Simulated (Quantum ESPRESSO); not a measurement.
**BaF2 (Frankdicksonite): phonons by level of theory**

Aim: how far do the phonons of BaF2 (Frankdicksonite) hang on the functional and the potentials?

Main program and level: Quantum ESPRESSO 7.5; DFT LDA, scalar-relativistic, plane waves, PseudoDojo norm-conserving pseudopotentials.

## (1) The starting structure

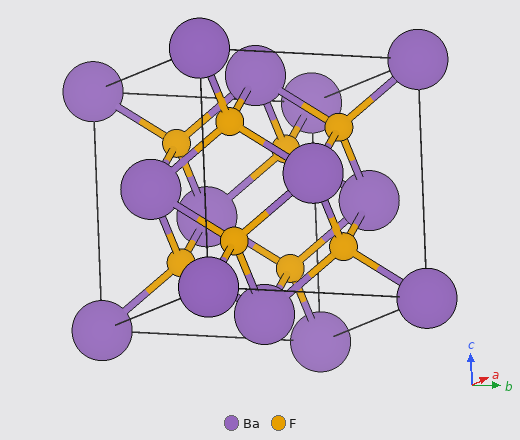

Start, viewed from a free direction; barium purple, fluorine orange. This picture shows the conventional cell, with its axes. Some periodic images of atoms are drawn too.

## (2) A first look

Before anything dear is run, a loose run with smearing shows whether this is a metal and how far the cell is from rest.

probe.in reads:

```
 &control
    calculation='scf',
    prefix='x',
    outdir='./tmp',
    pseudo_dir='./pseudo',
    tprnfor=.true.,
    tstress=.true.,
    verbosity='high',
 /
 &system
    ibrav=0,
    nat=3,
    ntyp=2,
    ecutwfc=84.0,
    occupations='smearing',
    smearing='gaussian',
    degauss=0.01,
 /
 &electrons
    conv_thr=1.0d-07,
    mixing_beta=0.7,
    electron_maxstep=100,
 /
ATOMIC_SPECIES
 Ba    137.3270  Ba.upf
 F      18.9984  F.upf
CELL_PARAMETERS angstrom
    -3.100050000    0.000000000    3.100050000
     0.000000000    3.100050000    3.100050000
    -3.100050000    3.100050000    0.000000000
ATOMIC_POSITIONS crystal
 Ba     0.000000000   0.000000000   0.000000000
 F      0.750000000   0.750000000   0.750000000
 F      0.250000000   0.250000000   0.250000000
K_POINTS automatic
 6 6 6 0 0 0
```

Launch:

```console
$ OMP_NUM_THREADS=1 mpirun -n 4 pw.x -nk 4 -in probe.in > probe.out
```

What it wrote:

```text
[banners, grids, parts of the stress and lines that vanish by symmetry left out]
Program PWSCF v.7.5
     Message from routine setup:
     using ibrav=0 with symmetry is DISCOURAGED, use correct ibrav instead
[...]
kinetic-energy cutoff     =      84.0000  Ry
     charge density cutoff     =     336.0000  Ry
     scf convergence threshold =      1.0E-07
[...]
Exchange-correlation= SLA  PW   NOGX NOGC
                           (   1   4   0   0   0   0   0)
[...]
48 Sym. Ops., with inversion, found
[...]
(     0          1          0      )
                  (     0          0          1      )
[...]
(  0.0000000  1.0000000  0.0000000 )
                  ( -0.0000000 -0.0000000  1.0000000 )
[...]
(     1          0         -1      )
                  (     0          0         -1      )
[...]
(     0          1         -1      )
                  (     0          1          0      )
[...]
( -1.0000000  0.0000000  0.0000000 )
                  (  0.0000000  1.0000000 -0.0000000 )
[...]
number of k points=    16  Gaussian smearing, width (Ry)=  0.0100
[...]
End of self-consistent calculation
[...]
the Fermi energy is     6.7381 ev
!    total energy              =    -155.16443635 Ry
[...]
convergence has been achieved in   8 iterations
[...]
atom    1 type  1   force =     0.00000000   -0.00000000    0.00000000
     atom    2 type  2   force =     0.00000000    0.00000000    0.00000000
     atom    3 type  2   force =    -0.00000000   -0.00000000   -0.00000000
[...]
Total force =     0.000000     Total SCF correction =     0.000000
[...]
total   stress  (Ry/bohr**3)                   (kbar)     P=      -41.50
[...]
XML data file, charge density, pseudopotentials, collected wavefunctions

   JOB DONE.
```

Run time: 6.8 s. Hardware: 4 MPI ranks of Arm Neoverse V1, shared host; 27 s of CPU time.

Read from the output:

```
volume per atom   : 19.86 Å³
pressure          : -4.15 GPa
gap on the k-mesh : 6.451 eV
```

A gap of 6.5 eV opens on this mesh, so the crystal is taken as an insulator; the start stands at -4.2 GPa.

## (3) Relaxation

The relaxation runs at a cutoff a fifth above that of the response, since stress converges more slowly with the basis than frequencies do. Forces and stress are brought to rest with tight thresholds.

relax.in reads:

```
 &control
    calculation='vc-relax',
    prefix='x',
    outdir='./tmp',
    pseudo_dir='./pseudo',
    tprnfor=.true.,
    tstress=.true.,
    forc_conv_thr=2.0d-05,
    etot_conv_thr=1.0d-07,
    nstep=40,
 /
 &system
    ibrav=0,
    nat=3,
    ntyp=2,
    ecutwfc=101,
    occupations='fixed',
    nbnd=14,
 /
 &electrons
    conv_thr=1.0d-11,
    mixing_beta=0.7,
    electron_maxstep=100,
 /
 &ions
 /
 &cell
    press_conv_thr=0.2,
 /
ATOMIC_SPECIES
 Ba    137.3270  Ba.upf
 F      18.9984  F.upf
CELL_PARAMETERS angstrom
    -3.100050000    0.000000000    3.100050000
     0.000000000    3.100050000    3.100050000
    -3.100050000    3.100050000    0.000000000
ATOMIC_POSITIONS crystal
 Ba     0.000000000   0.000000000   0.000000000
 F      0.750000000   0.750000000   0.750000000
 F      0.250000000   0.250000000   0.250000000
K_POINTS automatic
 8 8 8 0 0 0
```

Launch:

```console
$ OMP_NUM_THREADS=1 mpirun -n 4 pw.x -nk 4 -in relax.in > relax.out
```

What it wrote:

```text
[banners, grids, parts of the stress and lines that vanish by symmetry left out]
[banner, memory and clock lines left out]
Program PWSCF v.7.5

[...]
kinetic-energy cutoff     =     101.0000  Ry
     charge density cutoff     =     404.0000  Ry
     scf convergence threshold =      1.0E-11
[...]
energy convergence thresh.=      1.0E-07
     force convergence thresh. =      2.0E-05
     press convergence thresh. =      2.0E-01
     Exchange-correlation= SLA  PW   NOGX NOGC
                           (   1   4   0   0   0   0   0)
[...]
48 Sym. Ops., with inversion, found
[...]
number of k points=    29
[...]
End of self-consistent calculation
[...]
highest occupied, lowest unoccupied level (ev):     2.7884    9.2207
!    total energy              =    -155.16447955 Ry
[...]
convergence has been achieved in  12 iterations
[...]
atom    1 type  1   force =    -0.00000000   -0.00000000    0.00000000
     atom    2 type  2   force =    -0.00000000    0.00000000   -0.00000000
     atom    3 type  2   force =    -0.00000000   -0.00000000    0.00000000
     Total force =     0.000000     Total SCF correction =     0.000000
[...]
total   stress  (Ry/bohr**3)                   (kbar)     P=      -41.53
[...]
number of bfgs steps    =   0
[...]
CELL_PARAMETERS (angstrom)
[...]
ATOMIC_POSITIONS (crystal)
Ba               0.0000000000        0.0000000000       -0.0000000000
F                0.7500000000        0.7500000000        0.7500000000
F                0.2500000000        0.2500000000        0.2500000000
[...]
New effective cutoffs (rho, wfc):  409.24  102.44
[...]
End of self-consistent calculation
[...]
highest occupied, lowest unoccupied level (ev):     2.9917    9.5112
!    total energy              =    -155.16654687 Ry
[...]
convergence has been achieved in   8 iterations
[...]
atom    1 type  1   force =     0.00000000    0.00000000   -0.00000000
     atom    2 type  2   force =    -0.00000000   -0.00000000    0.00000000
     atom    3 type  2   force =     0.00000000    0.00000000    0.00000000
     Total force =     0.000000     Total SCF correction =     0.000000
[...]
total   stress  (Ry/bohr**3)                   (kbar)     P=      -30.17
[...]
number of bfgs steps    =   1
[...]
CELL_PARAMETERS (angstrom)
[...]
ATOMIC_POSITIONS (crystal)
Ba              -0.0000000000        0.0000000000        0.0000000000
[...]
New effective cutoffs (rho, wfc):  418.10  104.66
[...]
End of self-consistent calculation
[...]
highest occupied, lowest unoccupied level (ev):     3.3124    9.9631
!    total energy              =    -155.16829444 Ry
[...]
convergence has been achieved in   9 iterations
[...]
atom    1 type  1   force =     0.00000000    0.00000000    0.00000000
     atom    2 type  2   force =     0.00000000    0.00000000    0.00000000
     atom    3 type  2   force =     0.00000000    0.00000000    0.00000000
     Total force =     0.000000     Total SCF correction =     0.000000
[...]
total   stress  (Ry/bohr**3)                   (kbar)     P=      -10.47
[...]
number of bfgs steps    =   2
[...]
CELL_PARAMETERS (angstrom)
[...]
ATOMIC_POSITIONS (crystal)
[...]
New effective cutoffs (rho, wfc):  422.78  105.83
[...]
End of self-consistent calculation
[...]
highest occupied, lowest unoccupied level (ev):     3.4852   10.2033
!    total energy              =    -155.16850047 Ry
[...]
convergence has been achieved in   9 iterations
[...]
atom    1 type  1   force =    -0.00000000   -0.00000000   -0.00000000
     atom    2 type  2   force =     0.00000000    0.00000000    0.00000000
     atom    3 type  2   force =    -0.00000000    0.00000000    0.00000000
     Total force =     0.000000     Total SCF correction =     0.000000
[...]
total   stress  (Ry/bohr**3)                   (kbar)     P=        1.04
[...]
number of bfgs steps    =   3
[...]
CELL_PARAMETERS (angstrom)
[...]
ATOMIC_POSITIONS (crystal)
[...]
New effective cutoffs (rho, wfc):  422.36  105.72
[...]
End of self-consistent calculation
[...]
highest occupied, lowest unoccupied level (ev):     3.4695   10.1816
!    total energy              =    -155.16850240 Ry
[...]
convergence has been achieved in   6 iterations
[...]
atom    1 type  1   force =    -0.00000000   -0.00000000   -0.00000000
     atom    2 type  2   force =     0.00000000    0.00000000   -0.00000000
     atom    3 type  2   force =     0.00000000    0.00000000    0.00000000
     Total force =     0.000000     Total SCF correction =     0.000000
[...]
total   stress  (Ry/bohr**3)                   (kbar)     P=       -0.03
[...]
number of bfgs steps    =   4
[...]
small trust_radius: resetting bfgs history
[...]
CELL_PARAMETERS (angstrom)
[...]
ATOMIC_POSITIONS (crystal)
[...]
New effective cutoffs (rho, wfc):  422.36  105.72
[...]
End of self-consistent calculation
[...]
highest occupied, lowest unoccupied level (ev):     3.4697   10.1818
!    total energy              =    -155.16850240 Ry
[...]
convergence has been achieved in   3 iterations
[...]
atom    1 type  1   force =    -0.00000000   -0.00000000    0.00000000
     atom    2 type  2   force =     0.00000000    0.00000000    0.00000000
     atom    3 type  2   force =     0.00000000    0.00000000    0.00000000
     Total force =     0.000000     Total SCF correction =     0.000000
[...]
total   stress  (Ry/bohr**3)                   (kbar)     P=       -0.02
[...]
bfgs converged in   6 scf cycles and   5 bfgs steps
[...]
End of BFGS Geometry Optimization
     Final enthalpy           =    -155.1685024016 Ry
     File ./tmp/x.bfgs deleted, as requested
[...]
CELL_PARAMETERS (angstrom)
[...]
ATOMIC_POSITIONS (crystal)
[...]
F                0.7500000000        0.7500000000        0.7500000000
F                0.2500000000        0.2500000000        0.2500000000
[...]
Final scf calculation at the relaxed structure.
[...]
kinetic-energy cutoff     =     101.0000  Ry
     charge density cutoff     =     404.0000  Ry
     scf convergence threshold =      1.0E-13
[...]
press convergence thresh. =      2.0E-01
     Exchange-correlation= SLA  PW   NOGX NOGC
                           (   1   4   0   0   0   0   0)
[...]
48 Sym. Ops., with inversion, found
[...]
number of k points=    29
[...]
c_bands:  1 eigenvalues not converged
[...]
End of self-consistent calculation
[...]
highest occupied, lowest unoccupied level (ev):     3.4697   10.1818
!    total energy              =    -155.16849340 Ry
[...]
convergence has been achieved in  13 iterations
[...]
atom    1 type  1   force =    -0.00000000   -0.00000000   -0.00000000
     atom    2 type  2   force =     0.00000000   -0.00000000    0.00000000
     atom    3 type  2   force =     0.00000000    0.00000000   -0.00000000
     Total force =     0.000000     Total SCF correction =     0.000000
[...]
total   stress  (Ry/bohr**3)                   (kbar)     P=       -0.06
[...]
XML data file, charge density, pseudopotentials, collected wavefunctions
```

Wall time 1.9 min (4 MPI ranks).

Step by step:

```csv
step,energy less that of the first step (eV),largest force (eV/Å),pressure (GPa),volume (Å³)
1,0.0000,0.0000,-4.15,59.58
2,-0.0281,0.0000,-3.02,58.33
3,-0.0519,0.0000,-1.05,56.49
4,-0.0547,0.0000,0.10,55.55
5,-0.0547,0.0000,0.00,55.64
6,-0.0547,0.0000,0.00,55.63
7,-0.0546,0.0000,-0.01,55.63
```

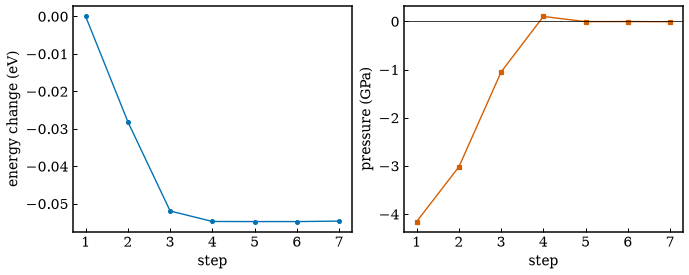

Energy and pressure along the relaxation.

```csv
"conventional cell, symmetrised",before,after,change
a (Å),6.200,6.060,-2.3 %
b (Å),6.200,6.060,-2.3 %
c (Å),6.200,6.060,-2.3 %
volume (Å³/atom),19.86,18.54,-6.6 %
```

The relaxed structure:

```
CELL_PARAMETERS angstrom
-3.02997 0.00000 3.02997
0.00000 3.02997 3.02997
-3.02997 3.02997 0.00000
ATOMIC_POSITIONS crystal
Ba 0.00000 0.00000 0.00000
F 0.75000 0.75000 0.75000
F 0.25000 0.25000 0.25000
```

The last row of the table of steps is pw.x's closing run on a basis chosen anew for the final cell, so its energy can jump.

This step gave:

```yaml
volume_per_atom: 18.54 Å³
pressure: -0.006000 GPa
gap_on_the_k_mesh: 6.712 eV
```

The volume changes by -6.6 % from the cell with which this run began.

## (4) Ground state

Perturbation theory inherits every error of the wavefunctions, so the threshold is set near the limit of the arithmetic. With a gap, occupations are fixed, which also allows the response to an electric field.

scf.in reads:

```
 &control
    calculation='scf',
    prefix='x',
    outdir='./tmp',
    pseudo_dir='./pseudo',
    tprnfor=.true.,
    tstress=.true.,
 /
 &system
    ibrav=0,
    nat=3,
    ntyp=2,
    ecutwfc=84.0,
    occupations='fixed',
    nbnd=14,
 /
 &electrons
    conv_thr=1.0d-12,
    mixing_beta=0.7,
    electron_maxstep=100,
 /
ATOMIC_SPECIES
 Ba    137.3270  Ba.upf
 F      18.9984  F.upf
CELL_PARAMETERS angstrom
    -3.029967808    0.000000000    3.029967808
     0.000000000    3.029967808    3.029967808
    -3.029967808    3.029967808    0.000000000
ATOMIC_POSITIONS crystal
 Ba     0.000000000   0.000000000   0.000000000
 F      0.750000000   0.750000000   0.750000000
 F      0.250000000   0.250000000   0.250000000
K_POINTS automatic
 8 8 8 0 0 0
```

Launch:

```console
$ OMP_NUM_THREADS=1 mpirun -n 4 pw.x -nk 4 -in scf.in > scf.out
```

What it wrote:

```text
[banners, grids, parts of the stress and lines that vanish by symmetry left out]
[banner, memory and clock lines left out]
Program PWSCF v.7.5

[...]
kinetic-energy cutoff     =      84.0000  Ry
     charge density cutoff     =     336.0000  Ry
     scf convergence threshold =      1.0E-12
[...]
Exchange-correlation= SLA  PW   NOGX NOGC
                           (   1   4   0   0   0   0   0)
[...]
48 Sym. Ops., with inversion, found
[...]
number of k points=    29
[...]
End of self-consistent calculation
[...]
highest occupied, lowest unoccupied level (ev):     3.4697   10.1818
!    total energy              =    -155.16845011 Ry
[...]
convergence has been achieved in  13 iterations
[...]
atom    1 type  1   force =     0.00000000    0.00000000    0.00000000
     atom    2 type  2   force =    -0.00000000    0.00000000   -0.00000000
     atom    3 type  2   force =    -0.00000000    0.00000000    0.00000000
     Total force =     0.000000     Total SCF correction =     0.000000
[...]
total   stress  (Ry/bohr**3)                   (kbar)     P=       -0.08
[...]
XML data file, charge density, pseudopotentials, collected wavefunctions
```

Wall time 13 s (4 MPI ranks).

Read from the output:

```yaml
pressure: -0.008 GPa
```

The cell stands at -0.008 GPa, close enough for phonons.

[end of part 1 of 7]

[Host names and launcher messages were left out of these logs when they were recorded.]

[Logs are printed without paths, hosts, clocks, repeated set-up lines and the standing remarks that a program may print on its own settings, such as how far it seeks lower states.]

[Hosts, paths, dates, database ids (printed as entryN), source tags and the programs' standing remarks are cut or masked in the printed files.]
